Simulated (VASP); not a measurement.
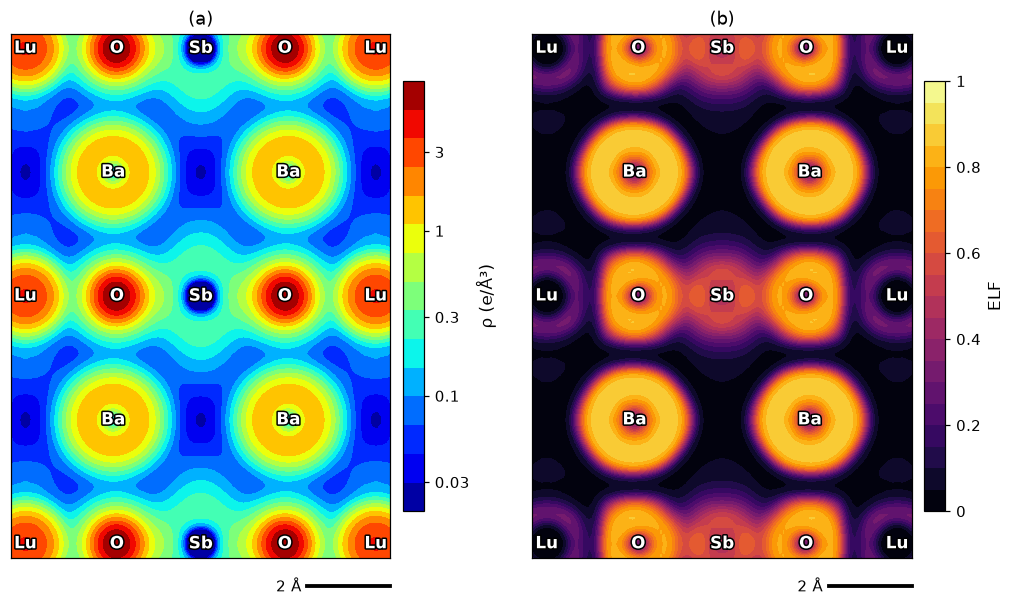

The picture shows: Ba$_{2}$LuSbO$_{6}$. (a) valence pseudo-density; (b) electron localisation function on the (110) plane of the conventional cell.

Space group Fm-3m; a structure from a database of computed crystals, not necessarily the ambient phase.

Theory: VASP Kohn-Sham DFT of a periodic cell, PBE, VASP PAW PBE potentials, materialsproject (VASP 6.6.1).

```
Lu Ba Sb O
1.0
     8.42704    0.00000    0.00000
     0.00000    8.42704    0.00000
     0.00000    0.00000    8.42704
Lu Ba Sb O
4 8 4 24
Cartesian
  4.2135 0.0000 0.0000
  0.0000 4.2135 0.0000
  0.0000 0.0000 4.2135
  4.2135 4.2135 4.2135
  2.1068 2.1068 2.1068
  6.3203 6.3203 2.1068
  6.3203 2.1068 6.3203
  2.1068 6.3203 6.3203
  6.3203 2.1068 2.1068
  2.1068 6.3203 2.1068
  2.1068 2.1068 6.3203
  6.3203 6.3203 6.3203
  0.0000 0.0000 0.0000
  4.2135 4.2135 0.0000
  4.2135 0.0000 4.2135
  0.0000 4.2135 4.2135
  6.4070 0.0000 0.0000
  2.1935 4.2135 0.0000
  2.1935 0.0000 4.2135
  6.4070 4.2135 4.2135
  2.0200 0.0000 0.0000
  6.2336 4.2135 0.0000
  6.2336 0.0000 4.2135
  2.0200 4.2135 4.2135
  4.2135 2.1935 0.0000
  0.0000 6.4070 0.0000
  0.0000 2.1935 4.2135
  4.2135 6.4070 4.2135
  0.0000 2.0200 0.0000
  4.2135 6.2336 0.0000
  4.2135 2.0200 4.2135
  0.0000 6.2336 4.2135
  4.2135 0.0000 2.1935
  0.0000 4.2135 2.1935
  0.0000 0.0000 6.4070
  4.2135 4.2135 6.4070
  0.0000 0.0000 2.0200
  4.2135 4.2135 2.0200
  4.2135 0.0000 6.2336
  0.0000 4.2135 6.2336
```

**Interpret the plot.**

The section cuts through Lu, Ba, Sb and O sites.
Sb–O (2.02 Å): ρ at the midpoint is about 0.6 e/Å³; the ELF peaks at about 0.80 in the valence shell of O, 0.6 Å from its nucleus, and is about 0.60 at the midpoint.
Lu–O (2.19 Å): the density is about 0.43 e/Å³ at the midpoint; the ELF peaks at about 0.80 in the valence shell of O, 0.6 Å from its nucleus, and is about 0.15 at the midpoint; no localised pair shows between them.
Ba–O (2.98 Å): ρ is about 0.14 e/Å³ halfway; the ELF is about 0.10 at the midpoint; a largely ionic contact.
Between the atoms the lowest density in this plane is 0.03 e/Å³.
The features right at Ba lie inside the PAW spheres, where the map follows smoothed inner orbitals and isn't to be read closely.

**Does the calculation make it a metal, or give it a gap?**

It is gapped, with a Kohn–Sham gap of 3.2 eV on the k-point mesh (the band edges may lie off the mesh, which would make the gap smaller).

The PBE single point behind this (10 atoms in its input) needed 4.2 min of wall time on one MPI rank of AMD EPYC 7R43 (Zen 3). The host was shared, so the time is rough.
